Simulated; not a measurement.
## TiO2: single-point calculation

- system: TiO2 (P4₂/mnm, 6 atoms in the cell)
- method: DFT, PBEsol, all-electron LAPW, scalar-relativistic; levels at fixed fractional wave vectors of a strained or displaced cell, no spin polarisation

The structure derives from an entry of the Crystallography Open Database. It belongs to a series of runs on one base structure; here: film at in-plane strain -0.005. Figures and captions count atoms from 1; the log counts them from 0 in places.

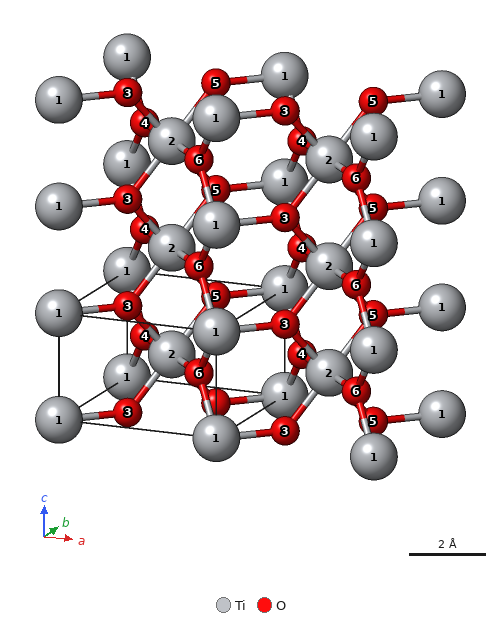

*The structure as given in the input (ball-and-stick view of the cell of the calculation, repeated 2 × 1 × 3, seen slightly off an axis; atoms are numbered from 1 in the order of the input).*

Near neighbours in the crystal (not all of them lie inside the picture): Ti has 6 O at 1.94 to 1.97 Å; O has 3 Ti at 1.94 to 1.97 Å.

## Input file
```yaml
crystal:
  lattice:
    - [4.56830146815, 0.0, 0.0]
    - [0.0, 4.56830146815, 0.0]
    - [0.0, 0.0, 2.94882549436]
  atoms:
    - { symbol: Ti, position: [0.0, 0.0, 0.0] }
    - { symbol: Ti, position: [0.5, 0.5, 0.5] }
    - { symbol: O, position: [0.304253076101, 0.304253076101, 0.0] }
    - { symbol: O, position: [0.195746923899, 0.804253076101, 0.5] }
    - { symbol: O, position: [0.695746923899, 0.695746923899, 0.0] }
    - { symbol: O, position: [0.804253076101, 0.195746923899, 0.5] }
kpoints:
  mp_grid: { grid: [6, 6, 8] }
scf:
  occupations: { method: fixed }
  convergence: { dr2_threshold: 1.0e-10 }
hamiltonian:
  xc: pbesol
  pseudopotentials: { kind: all_electron, lapw: { basis_error: 0.0005 } }
output:
  forces: true
  stress: true
  eigenstates:
    kpoints:
      - [0.0, 0.0, 0.0]
      - [0.5, 0.5, 0.0]
      - [0.0, 0.5, 0.5]
      - [0.5, 0.0, 0.5]
      - [0.0, 0.0, -0.5]
      - [-0.5, -0.5, -0.5]
      - [0.0, -0.5, 0.0]
      - [-0.5, 0.0, 0.0]
  eigenvalues: true
```

Run on 1 thread of Intel Xeon (Sapphire Rapids), 64 GiB of memory available, shared host.

Command:
```bash
dft run input.yaml --threads 1 --pin off --max-ram 3072MiB --backend cpu --events-out ev --progress --plain --runs-dir out
```

## Output
```
LAPW: plane waves up to 10.814 Å⁻¹, error target 5.0e-4 eV per atom; small_component_spin mean_spin; O in spheres of 0.904 Å, 8 of its electrons in bands, Dirac shells []; Ti in spheres of 1.038 Å, 20 of its electrons in bands, Dirac shells [] (how accurate: hamiltonian.pseudopotentials.lapw.basis_error, Limitations)
Engine: dft, x86_64-unknown-linux-gnu
Pseudopotentials: kind: all_electron
Pseudopotential: Ti, LAPW, valence charge 20, lapw/all_electron/scalar/gaussian/Ti, Koelling and Harmon's equation, gaussian nucleus
Pseudopotential: O, LAPW, valence charge 8, lapw/all_electron/scalar/gaussian/O, Koelling and Harmon's equation, gaussian nucleus
Functional definition: PBEsol
  exchange = pbesol_x
  correlation = pbesol_c
davidson cushion auto → on  (no smearing: the cushion is to keep the highest requested band from converging to the state above it; pin scf.eigensolver.cushion to override)
Crystal: 6 atoms, lattice volume = 61.540 Å³
Basis set: ecut = 445.5450351839516 eV, 1307 PW (Γ), exchange–correlation at level 2
Bands: 44, of which v1, the nominal top of the filled ones, is band 36 counted from 1 (35 counted from 0)
Symmetry: 16 space group operations
Space group: P42/mnm (ITA 136), of the structure as read, at distance tolerance 3.9e-5 Å
k-points: 50 of 288
Non-local potential: Ti, projectors of the file, none
Non-local potential: O, projectors of the file, none
Initial density: superposition of atomic densities (chi_scale 0.1, normalization cell, long waves kept (reshape's long-wave potential 0.00 eV rms))
Initial wavefunctions: plane waves of lowest kinetic energy (no species holds an atomic orbital)
Functional: x = pbesol(κ = 0.804, μ = 0.12345679012345678), c = pbesol(β = 0.046)
iter 1 solved again at ethr=2.55e-2 eV; its pass at ethr=1.00e-1 eV (dr2=1.84e1 eV) is discarded
SCF iter   1: F=—  HF=-54599.757199 eV  |F-HF|=—  |Δ(HF+E_count)|=         —  Δρ=1.69e-1  dr2=1.84e1  ethr=2.55e-2  ⟨swp⟩=2.0  Hψ=14296  notcnv=0
preconditioner: auto → Resta (q_TF=auto, 2.801 Å⁻¹)  ε∞=3.6  [insulator: Δε(μ)=5.914 eV  Ē_g=19.642 eV  n_scr=22 (ndim 8)  ℏωp=31.4 eV  f_vac=0.000  ε∞_Penn≈3.6]
SCF iter   2: F=—  HF=-54594.207177 eV  |F-HF|=—  |Δ(HF+E_count)|=    5.55e0  Δρ=1.15e-1  dr2=9.44e0  ethr=2.55e-2  ⟨swp⟩=3.0  Hψ=7038  notcnv=0
SCF iter   3: F=—  HF=-54591.370491 eV  |F-HF|=—  |Δ(HF+E_count)|=    2.84e0  Δρ=6.06e-2  dr2=2.47e0  ethr=1.31e-2  ⟨swp⟩=2.9  Hψ=6721  notcnv=0
iter 4 solved again at ethr=1.90e-4 eV; its pass at ethr=3.43e-3 eV (dr2=1.37e-1 eV) is discarded
SCF iter   4: F=—  HF=-54590.750376 eV  |F-HF|=—  |Δ(HF+E_count)|=   6.20e-1  Δρ=1.51e-2  dr2=1.36e-1  ethr=1.90e-4  ⟨swp⟩=2.0  Hψ=12029  notcnv=0
SCF iter   5: F=—  HF=-54590.838064 eV  |F-HF|=—  |Δ(HF+E_count)|=         —  Δρ=1.57e-2  dr2=1.88e-1  ethr=1.90e-4  ⟨swp⟩=3.0  Hψ=7424  notcnv=0
the basis was enlarged: its passes take 502.1 KiB over the memory plan, 1 of 1 planned eigensolver slots
SCF iter   6: F=—  HF=-54590.772114 eV  |F-HF|=—  |Δ(HF+E_count)|=   6.60e-2  Δρ=5.70e-3  dr2=2.58e-2  ethr=1.90e-4  ⟨swp⟩=2.3  Hψ=6982  notcnv=0
SCF iter   7: F=—  HF=-54590.763781 eV  |F-HF|=—  |Δ(HF+E_count)|=   8.33e-3  Δρ=1.65e-3  dr2=2.31e-3  ethr=3.58e-5  ⟨swp⟩=2.2  Hψ=7167  notcnv=0
SCF iter   8: F=—  HF=-54590.763096 eV  |F-HF|=—  |Δ(HF+E_count)|=   6.85e-4  Δρ=4.18e-4  dr2=1.55e-4  ethr=3.20e-6  ⟨swp⟩=2.4  Hψ=7184  notcnv=0
SCF iter   9: F=—  HF=-54590.763053 eV  |F-HF|=—  |Δ(HF+E_count)|=   4.30e-5  Δρ=8.36e-5  dr2=5.82e-6  ethr=2.16e-7  ⟨swp⟩=2.8  Hψ=7239  notcnv=0
SCF iter  10: F=—  HF=-54590.763047 eV  |F-HF|=—  |Δ(HF+E_count)|=   6.23e-6  Δρ=7.76e-6  dr2=4.62e-8  ethr=8.09e-9  ⟨swp⟩=3.0  Hψ=7382  notcnv=0
SCF iter  11: F=—  HF=-54590.763047 eV  |F-HF|=—  |Δ(HF+E_count)|=   9.55e-9  Δρ=8.97e-7  dr2=3.94e-10  ethr=6.41e-11  ⟨swp⟩=3.0  Hψ=7374  notcnv=0
SCF iter  12: F=-54590.763047 eV  HF=-54590.763047 eV  |F-HF|=4.37e-11  |Δ(HF+E_count)|=  2.47e-10  Δρ=2.46e-7  dr2=2.73e-11  ethr=1.66e-11 (applied; sched 1.00e-12)  ⟨swp⟩=2.0  Hψ=7150  notcnv=0
SCF 1 converged in 12 iterations: F = -54590.763047 eV  dr2 = 2.73e-11
```

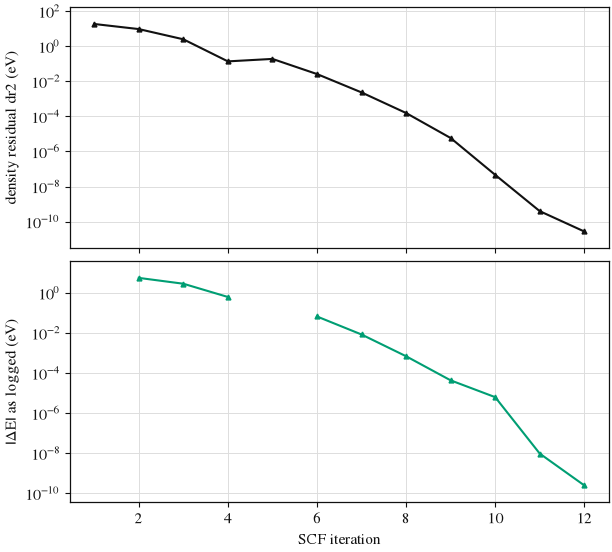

*Convergence of the self-consistent field: density residual dr2 and size of the energy change against the SCF iteration.*

The residual falls almost steadily, with no more than small rises.

```
NSCF: frozen V_eff on 8 k-points
SCF converged after 12 iterations
Free energy (F): -54590.763047 eV
Harris-Foulkes:  -54590.763047 eV  (|F-HF|=4.37e-11)
Internal energy: -54590.763047 eV  (E = F + TS)
E sigma→0 (E₀):  -54590.763047 eV
Fermi energy:    9.527148 eV
--- Per-component energies (eV) ---
  E_band       = -11547.240510
  E_kinetic    = 55017.100710
  E_xc         = -3146.282678
  E_electrostatic = -106461.581078  (all electrons and nuclei)
  E_smearing   = -0.000000  (= −TS)
  E_closure    = 0.000000  (closes the sum)
  E_atoms      = -54536.788326  (free atoms, spherical and without spin; not in F)
  Σ components = -54590.763047   (vs F -54590.763047, Δ=0.00e0)
  Basis errors (estimates in eV, not in F): energy 2.4e-4 per atom: plane waves 2.2e-4 (1.3e-4 summed), levels above the bands 0.0e0, relativity 3.2e-8, radial functions 1.9e-5, core shells 1.3e-13; eigenvalues (radial functions only) 1.3e-6; not estimated: angular momenta, meshes, grids; target (lapw.basis_error) 5.0e-4; muffin-tin radii O 0.904 Å, Ti 1.038 Å
--- Forces (eV/Å), atoms counted from 1 ---
  atom   1  Ti     0.00000000    -0.00000000     0.00000000
  atom   2  Ti     0.00000000     0.00000000     0.00000000
  atom   3  O      0.00080889     0.00080889     0.00000000
  atom   4  O     -0.00080889     0.00080889     0.00000000
  atom   5  O     -0.00080889    -0.00080889     0.00000000
  atom   6  O      0.00080889    -0.00080889     0.00000000
  max |Σ_I F_I| component: 3.25e-19 eV/Å
--- Stress (GPa, compression-positive) ---
        1.845186       0.000000       0.000000
        0.000000       1.845186       0.000000
        0.000000       0.000000      -0.041822
  P = ⅓ Tr σ = 1.2162 GPa (12.162 kbar)
--- Band table (eV; the first three rows and the last of 50) ---
  k-point 0: bands = ["-521.2577", "-521.2577", "-493.1275", "-493.1275", "-493.1275", "-493.1275", "-428.8552", "-428.8552", "-428.8500", "-428.8500", "-428.8473", "-428.8473", "-47.0503", "-47.0310", "-23.5048", "-23.5048", "-23.3250", "-23.3250", "-23.2839", "-23.2461", "-8.7046", "-7.4850", "-6.6915", "-6.6915", "3.6090", "4.0391", "4.4107", "5.6180", "5.6180", "6.9102", "6.9102", "7.4851", "8.8068", "9.0634", "9.0634", "9.5271", "11.3849", "11.6759", "11.9327", "12.0372", "12.0372", "14.0644", "14.2082", "16.2821"]
  k-point 1: bands = ["-521.2577", "-521.2577", "-493.1275", "-493.1275", "-493.1275", "-493.1275", "-428.8552", "-428.8552", "-428.8500", "-428.8500", "-428.8473", "-428.8473", "-47.0432", "-47.0253", "-23.4863", "-23.4863", "-23.3552", "-23.3218", "-23.3218", "-23.3213", "-8.5350", "-7.3883", "-6.7729", "-6.7729", "3.8404", "4.2140", "4.5938", "5.4442", "5.4442", "7.0158", "7.2283", "7.2283", "8.1648", "8.7440", "8.7440", "9.4375", "11.7687", "11.8294", "11.8351", "12.2441", "12.2441", "14.0782", "14.2969", "16.0448"]
  k-point 2: bands = ["-521.2577", "-521.2577", "-493.1275", "-493.1275", "-493.1275", "-493.1275", "-428.8552", "-428.8552", "-428.8500", "-428.8500", "-428.8473", "-428.8473", "-47.0257", "-47.0119", "-23.5233", "-23.4992", "-23.4394", "-23.4394", "-23.3160", "-23.3160", "-8.0965", "-7.1784", "-6.9682", "-6.9682", "4.4295", "4.6360", "5.1293", "5.3177", "5.3177", "6.1087", "7.0104", "7.7082", "7.7082", "8.0006", "8.0006", "9.0135", "11.7699", "12.0857", "12.3826", "12.6954", "12.6954", "13.7080", "14.7581", "15.7281"]
  k-point 49: bands = ["-521.2577", "-521.2577", "-493.1275", "-493.1275", "-493.1275", "-493.1275", "-428.8552", "-428.8552", "-428.8500", "-428.8500", "-428.8473", "-428.8473", "-46.9967", "-46.9967", "-23.7465", "-23.7465", "-23.3561", "-23.3561", "-23.3283", "-23.3283", "-7.3417", "-7.3417", "-7.0434", "-7.0434", "4.6311", "4.6311", "4.8423", "4.8423", "5.9192", "5.9192", "6.7640", "6.7640", "8.1797", "8.1797", "8.8475", "8.8475", "12.1468", "12.1468", "12.7656", "12.7656", "12.7801", "12.7801", "15.6119", "15.6119"]
```

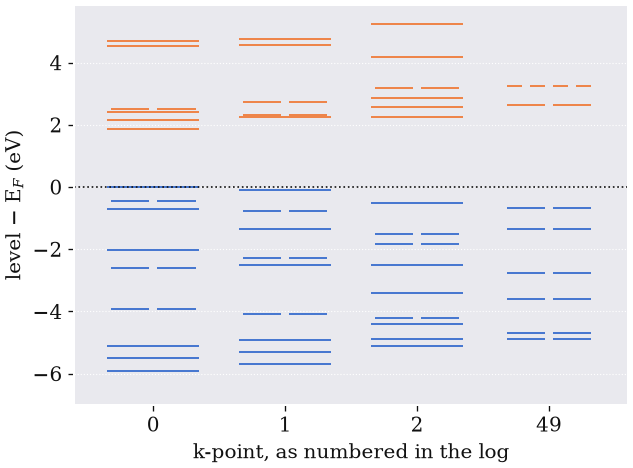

*Kohn–Sham levels near the Fermi level (dotted) at the few k-points that the log prints; levels within 0.02 eV of each other stand side by side.*

Among these points the highest filled and lowest empty levels are 1.86 eV apart, which is the gap on the mesh.

## Results in brief

| quantity | value |
| --- | --- |
| outcome | converged |
| space group (tolerance 0.01 Å) | P4₂/mnm (136) |
| electrons in bands (core shells apart) | 72 |
| free energy | −54590.7630 eV |
| Fermi energy | 9.527 eV |
| gap on the k-point mesh | 1.86 eV |
| pressure | 1.22 GPa |
| largest force (length of the vector) | 0.001 eV/Å |
| wall time | 61 s |
| peak memory | 0.74 GiB |
